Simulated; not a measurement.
# Zn_Sr (+1) in a 54-atom cell of SrCl2 (Fm-3m), part 2 of 2

One charge state (+1) of a substitutional impurity in SrCl2 (Fm-3m), run in a cell of 54 host atoms with 1 Sr taken out and 1 Zn put in.

Plane-wave PAW DFT, PBEsol; relaxation and single points of a defect supercell at fixed charge in a uniform background.

So far: Starting point; Geometry, PBEsol.

## (2) Geometry, PBEsol (continued)

Level of this step: plane-wave PAW DFT, PBEsol; relaxation of all atoms of a defect supercell at fixed charge in a uniform background.

Step by step:

```
step  energy less that of the first step (eV)  largest force component (eV/Å)
   1                                   0.0000                          0.4912
   2                                  -0.6907                          0.1622
   3                                  -0.7508                          0.0737
   4                                  -0.7660                          0.1004
   5                                  -0.8254                          0.3695
   6                                  -0.9247                          0.4863
   7                                  -1.1660                          0.5228
   8                                  -1.3689                          0.4373
   9                                  -1.4403                          0.4023
  10                                  -1.5270                          0.2073
  11                                  -1.6057                          0.2084
  12                                  -1.6489                          0.2247
  13                                  -1.6642                          0.0826
  14                                  -1.6525                          0.2423
  15                                  -1.6745                          0.0367
  16                                  -1.6743                          0.0522
  17                                  -1.6768                          0.0164
  18                                  -1.6777                          0.0127
  19                                  -1.6783                          0.0187
  20                                  -1.6786                          0.0062
```

Relaxation steps 14, 16 were tried and not accepted.

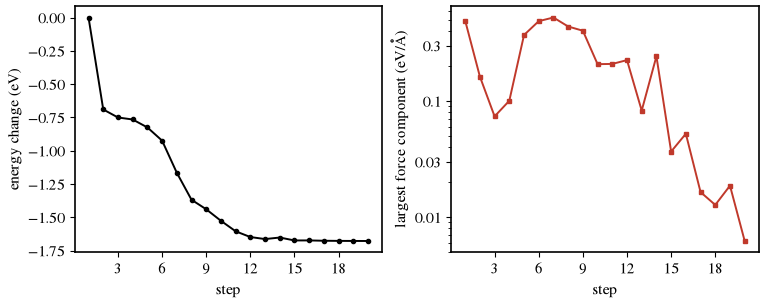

Energy and largest force along the relaxation.

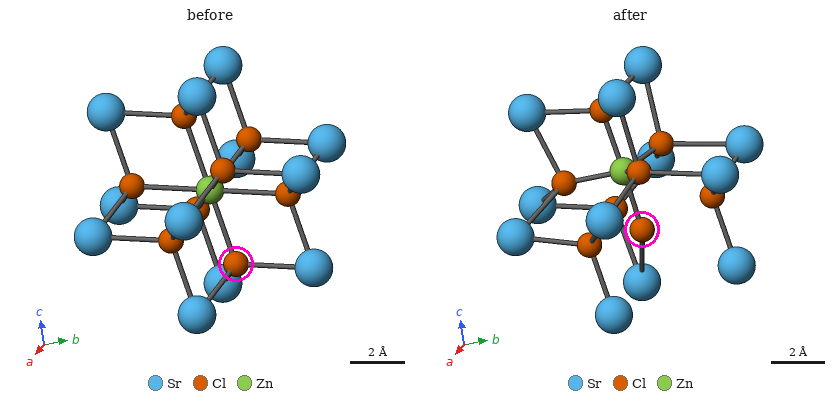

Before and after: the atoms that start within 5 Å of the centre. Cl42, which moves most, is ringed if it is among them.

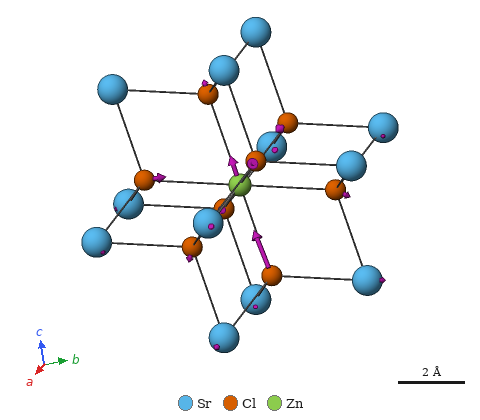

Displacements in the relaxation from the typed sites near the centre, scaled, the mean shift taken out; the longest in the cell stands for 1.36 Å.

The atoms that moved most (Å, from the sites as typed, ahead of the random displacement, the mean shift of all atoms taken out):

```
atom      dx      dy      dz  length
Cl42   0.554   0.430  -1.166   1.361
Zn43   0.401   0.355  -0.466   0.710
Cl45  -0.302  -0.299  -0.365   0.560
Cl36   0.327  -0.239   0.201   0.453
Cl18  -0.183   0.318   0.204   0.419
 Cl5  -0.131  -0.151  -0.192   0.277
Cl14   0.059  -0.171   0.204   0.273
Cl38  -0.002  -0.020  -0.260   0.261
```

The largest force component ends at 0.0062 eV/Å, within the tolerance of 0.02 eV/Å. The energy fell by 1.68 eV, counted from the randomly displaced start.

Neighbours of Zn43 at the end:

```
atom  distance (Å)
Cl18         2.353
Cl45         2.354
Cl36         2.377
Cl42         2.502
 Cl8         2.512
 Cl5         3.492
Cl14         3.569
Cl32         3.590
```

Among the atoms that came to bonding distance: Cl5–Cl42 2.64 Å (from 3.45).

## (3) Levels and charges at this geometry

The relaxed structure is kept and the sampling changed to a 2×2×2 shifted mesh. This run also reports how far each state near the gap is spread, and the spin density at the nuclei.

The sampling is now a 2×2×2 shifted mesh.

Input file qp1_M1.point/input.yaml:

```yaml
crystal:
  checkpoint: "../qp1_M1.relax.run"
  host: checkpoint
total_charge: 1
basis:
  ecutwfc: 420
  xc_grid: 2
hamiltonian:
  xc: pbesol
kpoints:
  mp_grid: { grid: [2, 2, 2], shift: [0.5, 0.5, 0.5] }
magnetization:
  spin_polarized: true
  initial_magnetization: 1
  spin_locking: { lock_magnetization: hard }
scf:
  occupations: { method: fermi_dirac, width: 0.01 }
  max_iter: 60
output:
  forces: true
  eigenvalues: true
  charged_corrections:
    epsilon: 3.02
    static_epsilon: 7.8
    defect_position: [0.5, 0.333333, 0.666667]
  eigenstates: { localisation: true }
  populations: true
  efg: {}
checkpoint:
  read: "../qp1_M1.relax.run"
  write: "../qp1_M1.point.run"
  compress: false
  write_wavefunctions: false
  write_every: 100000
```

Run with:

```
> dft run input.yaml --threads 4 --pin off --max-ram 7536MiB --backend cpu --events-out ev --progress --plain --runs-dir out
```

Numbers of over 12 decimals in the logs are rounded to 6 here.

What it wrote:

```text
[...]
crystal.checkpoint: the structure is that of <dir>, a `relax` run, at its step 20: its result, under pbesol at a charge of 1 e; 54 atoms read, 0 with a starting moment; crystal.structure_sha256 for this input is
Sr: output.efg is read without spin–orbit coupling, which moves field gradients at and beside such atoms by some per cent and up to a factor of two; PAW files take it under magnetization.noncollinear and magnetization.spin_orbit
[...]
Crystal: 54 atoms, lattice volume = 1483.219 Å³
Basis set: ecut = 420 eV, 29085 PW (Γ), exchange–correlation on 144×200×200 points (8 copies of the dense FFT grid, shifted against one another)
Bands: 271, of which v1, the nominal top of the filled ones, is band 217 counted from 1 (216 counted from 0)
Symmetry: 1 space group operations
[...]
k-points: 4 of 8 (time reversal used)
[...]
Stability of the state it starts from, as read at its close in the collinear treatment: not read negative (Ritz values of 1 − χ₀K, real part plus size of imaginary part, from 0.97 to 1.3, by its mixing steps under no symmetry); [...]
Starting moments: Σ|m| = 1 μB on 54 of 54 sites; this step starts from the density that it was given
[...]
iter 1 solved again at ethr=2.53e-7 eV; its pass at ethr=3.10e-3 eV (dr2=1.10e-3 eV) is discarded
[...]
SCF iter   5: F=-100971.248898 eV  HF=-100971.248898 eV  |F-HF|=1.58e-8  |Δ(HF+E_count)|=   1.50e-7  Δρ=9.26e-7 (↑8.17e-7 ↓9.26e-7)  dr2=4.07e-8  dr2_m=4.94e-10  M=1.000 μB ∫|m|=1.071 μB  ethr=2.31e-11  ⟨swp⟩=8.2  Hψ=9572  notcnv=0
SCF 1 converged in 5 iterations: F = -100971.248898 eV  dr2 = 4.07e-8
[...]
SCF converged after 5 iterations
Magnetization: 1.0000 μB (217.0000 up, 216.0000 down)
Absolute magnetization: 1.0705 μB (∫|ρ↑−ρ↓|, with the PAW one-centre terms)
[...]
Per-site moments (μB) at R_I (Å): [(0.000687155, 1.210704), (0.000116212, 1.189160), (4.232466655755936e-5, 1.217824), [... 51 left out ...]
Free energy (F): -100971.248898 eV
[...]
Internal energy: -100971.248898 eV  (E = F + TS)
E sigma→0 (E₀):  -100971.248898 eV
Fermi energy:    3.584372 (↑ 5.485119, ↓ 3.544094) eV
[...]
--- Forces (eV/Å), atoms counted from 1 ---
  atom   1  Sr     0.00133101     0.00248294    -0.00132125
  atom   2  Cl     0.00149233     0.00126492     0.00179270
  [... 2 atoms left out ...]
  atom   5  Cl     0.00266811     0.00326651     0.00342466
  [... 2 atoms left out ...]
  atom   8  Cl    -0.00029458     0.00352754     0.00041608
  [... 5 atoms left out ...]
  atom  14  Cl     0.00297734     0.00332852     0.00235860
  [... 1 atom left out ...]
  atom  16  Sr     0.00371468     0.00149782     0.00498571
  [... 1 atom left out ...]
  atom  18  Cl    -0.00747259    -0.00086507     0.00491654
  [... 13 atoms left out ...]
  atom  32  Cl     0.00322878     0.00154063    -0.00328095
  [... 3 atoms left out ...]
  atom  36  Cl    -0.00084383    -0.00530601     0.00069129
  [... 5 atoms left out ...]
  atom  42  Cl     0.00394255     0.00477895    -0.00361681
  atom  43  Zn    -0.00222130    -0.00120992     0.00373233
  [... 1 atom left out ...]
  atom  45  Cl    -0.00175804    -0.00341397    -0.00210960
  [... 9 atoms left out ...]
  max |Σ_I F_I| component: 3.39e-5 eV/Å
--- PAW observables at the nuclei: V_zz in 10²¹ V/m², potentials from the cell's mean, atoms counted from 1 ---
  [... 8 lines on atoms farther from the defect left out ...]
  atom   5  Cl V_zz =   +19.126872   η = 0.0877   by run symmetry: allowed
            electrostatic potential = -1773.890732 V   contact ρ = 24020.651060 e/Å³   contact ρ_s (e/Å³): all electrons +0.794676, valence +0.947402
  [... 4 lines on atoms farther from the defect left out ...]
  atom   8  Cl V_zz =    +3.815422   η = 0.0413   by run symmetry: allowed
[...]
atom  14  Cl V_zz =    +2.072444   η = 0.9613   by run symmetry: allowed
[...]
atom  16  Sr V_zz =    +2.730552   η = 0.3602   by run symmetry: allowed
[...]
atom  18  Cl V_zz =   +10.481380   η = 0.0565   by run symmetry: allowed
[...]
atom  32  Cl V_zz =    -2.507732   η = 0.5450   by run symmetry: allowed
[...]
atom  36  Cl V_zz =   +10.312989   η = 0.0678   by run symmetry: allowed
[...]
atom  42  Cl V_zz =   +20.287928   η = 0.9077   by run symmetry: allowed
[...]
atom  43  Zn V_zz =    +1.402867   η = 0.6461   by run symmetry: allowed
[...]
atom  45  Cl V_zz =   +11.261738   η = 0.0506   by run symmetry: allowed
[...]
--- Charged-cell corrections in eV (Makov–Payne, q = +1.000 e, ε = 3.020 of the electrons, 7.800 with the ions) ---
[...]
E_corr1          = +0.586238  (monopole, q²α_M/2εL)
  F Makov-Payne    = n/a  (the rows are of the electrons' constant alone; dft place-levels tells what screens the charge)
[...]
--- Band table (eV; the first three rows and the last of 8) ---
[...]
[... further k-points left out ...]
--- Löwdin populations: 54 sites ---
  site symbol       q [e]    m [muB]
     0     Sr      8.3568     0.0004
     1     Cl      7.7032     0.0001
  [... 2 atoms left out ...]
     4     Cl      7.4161     0.3917
  [... 2 atoms left out ...]
     7     Cl      7.6767     0.0001
  [... 5 atoms left out ...]
    13     Cl      7.6930     0.0412
  [... 1 atom left out ...]
    15     Sr      8.3537     0.0001
  [... 1 atom left out ...]
    17     Cl      7.6429     0.0010
  [... 13 atoms left out ...]
    31     Cl      7.7063     0.0187
  [... 3 atoms left out ...]
    35     Cl      7.6468     0.0005
  [... 5 atoms left out ...]
    41     Cl      7.3351     0.4618
    42     Zn     10.6460    -0.0010
  [... 1 atom left out ...]
    44     Cl      7.6398     0.0004
  [... 9 atoms left out ...]
  spilling = 0.008446 (of n_electrons = 433.000000)
```

The job ended after 6.2 min (4 threads of Arm Neoverse N1, shared host; peak memory 5.2 GiB; 25 min of CPU time).

Reading the cycles: dr2 is the Hartree energy of the density residual (eV), the measure of convergence; HF is the Harris–Foulkes estimate of the energy, which meets the free energy F at convergence.

Under PBEsol at a 2×2×2 shifted mesh the largest force component on this structure is 0.01 eV/Å.

From eigenstates.tsv, first k-point; energies on the run's zero. The participation number counts the atoms that a state is spread over, of 54; bands count from 0.

```
spin  band  energy (eV)  occupation  participation  largest share on  share
down   210        2.933        1.00           32.1              Cl27   0.06
down   211        2.964        1.00           25.5              Cl38   0.07
down   212        3.028        1.00           20.4              Cl32   0.14
down   213        3.082        1.00           20.3              Cl32   0.14
down   214        3.105        1.00           20.4              Cl14   0.10
down   215        3.184        1.00            6.8              Cl14   0.32
down   216        3.903        0.00            2.9              Cl42   0.44
down   217        7.711        0.00            6.7              Zn43   0.34
down   218        8.765        0.00           50.5              Cl38   0.03
down   219        8.953        0.00           41.5              Sr22   0.04
down   220        8.986        0.00           38.9              Sr40   0.06
  up   211        2.952        1.00           26.2              Cl38   0.08
  up   212        2.996        1.00           27.0               Cl8   0.08
  up   213        3.062        1.00           18.1              Cl32   0.17
  up   214        3.085        1.00           19.7              Cl14   0.12
  up   215        3.126        1.00           12.7              Cl32   0.17
  up   216        3.260        1.00            6.0              Cl42   0.26
  up   217        7.693        0.00            6.7              Zn43   0.34
  up   218        8.758        0.00           50.3              Cl38   0.03
  up   219        8.950        0.00           41.9              Sr31   0.04
  up   220        8.984        0.00           39.4              Sr40   0.06
  up   221        8.992        0.00           41.4              Sr46   0.05
```

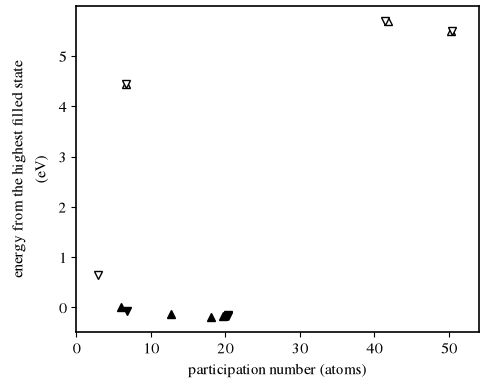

States next to the filling edge at the first k-point: energy against spread. Filled marks are occupied, open marks empty; triangles up and down are the spins.

Under PBEsol at the first k-point of a 2×2×2 shifted mesh, the highest filled state is spin up, spread over 6 of 54 atoms, and the lowest empty one, 0.64 eV above it, is spin down, spread over 3 of 54 atoms.

Löwdin populations of the atoms near the centre, and their excess over far atoms of the same element, which can also hold differences between inequivalent host sites (the log counts sites from 0):

```
atom  distance from the centre (Å)  electrons  excess
Zn43                          0.71     10.646       -
Cl42                          1.84      7.335  -0.374
Cl45                          2.43      7.640  -0.069
Cl36                          2.55      7.647  -0.062
Cl18                          2.59      7.643  -0.066
Cl32                          3.21      7.706  -0.003
 Cl8                          3.22      7.677  -0.033
Cl14                          3.24      7.693  -0.016
```

The largest moments in the atoms' spheres: Cl42 0.37, Cl5 0.34, Cl9 0.06, Cl14 0.04, Cl32 0.02, Cl53 0.01 μB.

Isotropic hyperfine couplings from the contact spin densities (Fermi contact term with core polarisation, no dipolar part), the largest:

```
atom  isotope  distance from the centre (Å)  contact spin density (e/Å³)  A (MHz)
 Cl5     35Cl                          3.27                        0.795     51.6
Cl42     35Cl                          1.84                        0.541     35.2
 Cl9     35Cl                          5.65                        0.147      9.5
Cl14     35Cl                          3.24                       0.0685      4.5
Zn43     67Zn                          0.71                      -0.0958     -4.0
Cl32     35Cl                          3.21                       0.0336      2.2
Sr40     87Sr                          4.96                      -0.0399      1.1
Cl53     35Cl                          5.64                       0.0155      1.0
Cl36     35Cl                          2.55                      -0.0146     -0.9
Cl18     35Cl                          2.59                      -0.0145     -0.9
```

From the caveats of place-levels on the PBEsol run of this state at a 2×2×2 shifted mesh, each cut to its opening words:

- charge +1 (1 μB): its alignment with the host at atomic sites is doubtful: the mean over the far sites moves by +0.0733 eV from their farther parts to their nearer, more than [...]
- charge +1 (1 μB): flagged: stability check not made

## (4) Results

- charge: +1
- total moment: 1.00 μB, locked in the input
- energy gained in the first finished relaxation of this state as set up: 1.68 eV, from the randomly displaced start
- largest displacement from the ideal sites: 1.36 Å
- neighbours of Zn43: Cl 2.35, Cl 2.35, Cl 2.38, Cl 2.50, Cl 2.51, Cl 3.49 Å
- move of Zn43 off its site: 0.71 Å
- highest filled state at the first k-point: spin up, spread over 6 of 54 atoms
- lowest empty state at the first k-point: 0.64 eV above it, spin down, spread over 3 of 54 atoms
- largest moment in an atom's sphere: 0.37 μB on Cl42
- largest contact hyperfine coupling: 52 MHz (35Cl, Cl5)

In words: At charge +1 the cell relaxes by 1.68 eV from its start (a figure that depends in part on that start) in its first finished relaxation; after the last one (PBEsol) atoms stand up to 1.36 Å from the ideal sites; at the first k-point the highest filled state is spread over 6 of 54 atoms and the lowest empty one lies 0.64 eV above it. place-levels (PBEsol) holds charge +1 at 1 μB, and puts (+1/0) at -0.14 eV above the valence top, with a gap of 5.25 eV. The energy fell by 1.679 eV from the randomly displaced start; against the sites as typed, Cl42 ends farthest off, by 1.36 Å, once the mean shift is taken out. Zn43 ends 0.71 Å from where it was put, so the defect's name tells the start alone. Against a neutral run at the same places, place-levels reads the difference in charge as narrow (1.07 Å where it is widest against the cell, wide from 1.38 Å); the carrier so read can be that of either run. Limits: PBEsol makes the gap too small and tends to spread out bound carriers.

[Logs are printed without paths, hosts, clocks, repeated set-up lines and the standing remarks that a program may print on its own settings, such as how far it seeks lower states.]

[Hosts, paths, dates, database ids (printed as entryN), source tags and the programs' standing remarks are cut or masked in the printed files.]

[A defect's name tells the site on which it was built; relaxed atoms can leave that site.]

[For some hosts the program warned that the k-mesh of the response run may be too coarse for force constants and the static dielectric constant; such warnings are not shown here.]
